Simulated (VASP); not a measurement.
# Band structure of Ge

Ge, tetragonal, space group P4₃2₁2 (No. 96), with a = 5.900 Å and c = 6.987 Å. These bands were calculated in VASP with the AM05 functional (4 × 4 × 3 k-points). Dots are the computed points. Zero is the top of the valence band.

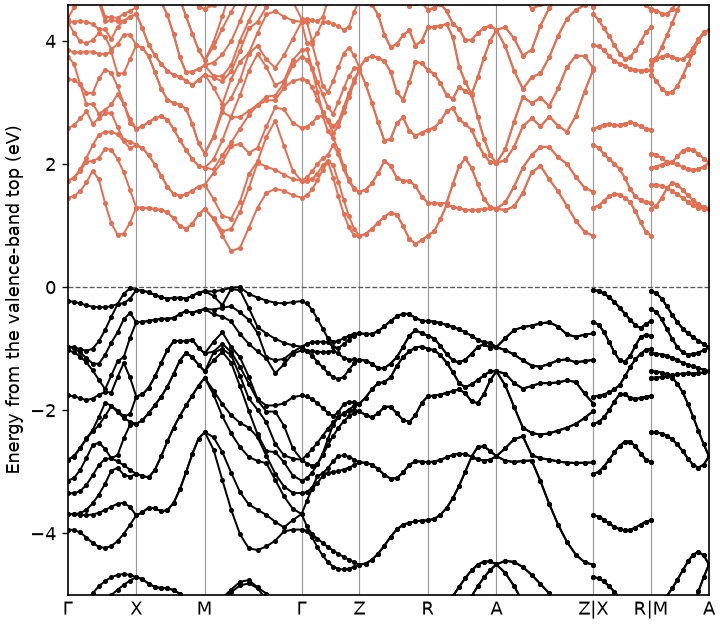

**Where on the path is the highest filled state?** Between M and Γ (about 36 % of the way from M).

**Where does the lowest empty state lie?** Between M and Γ (about 27 % of the way from M).

**Is the gap on this path direct, and how large is it?** Indirect, 0.58 eV; the smallest vertical gap is 0.59 eV.

AM05 as a rule gives too small a gap, so the measured one is probably larger. Spin–orbit coupling isn't included. This is not the usual form of Ge, which has the space group Fd3̄m.

Run time: 1.8 min on 8 MPI ranks of Intel Xeon 6975P-C (Granite Rapids), shared host (VASP, SCF and bands, AM05, Ge, 12 atoms, k-mesh 4×4×3, cutoff 410 eV).
